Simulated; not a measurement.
# Which axis? Three views of Ta₃S₂

Ta₃S₂ (space group Aem2, No. 39), a = 7.402 Å, b = 17.018 Å and c = 5.536 Å. Cell and atoms were relaxed with LDA.

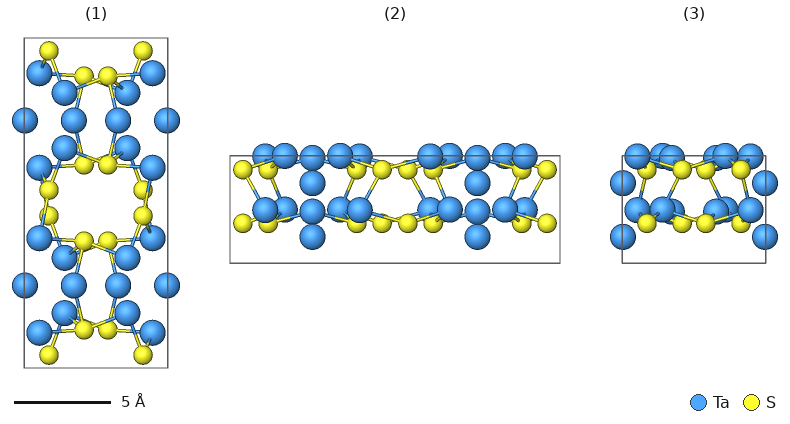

**Panel (1) looks down which axis?** Down c: its outline is spanned by a and b (7.40 by 17.02 Å), which the scale bar confirms.

**Panel (2) looks down which axis?** Down a: its outline is spanned by b and c (17.02 by 5.54 Å), which the scale bar confirms.

**Panel (3) looks down which axis?** Down b: its outline is spanned by a and c (7.40 by 5.54 Å), which the scale bar confirms.

Atoms that lie behind one another merge in such a view: the 40 balls drawn show at 40 places down a, 24 places down b and 40 places down c.

The structure is taken as given: this run doesn't tell whether it is the form that the compound takes at room conditions.

Measured cost: 8.2 min on 4 threads of Arm Neoverse V2, shared host (cell relaxation, LDA, Ta3S2, 20 atoms, k-mesh 5×7×7, cutoff 420 eV).
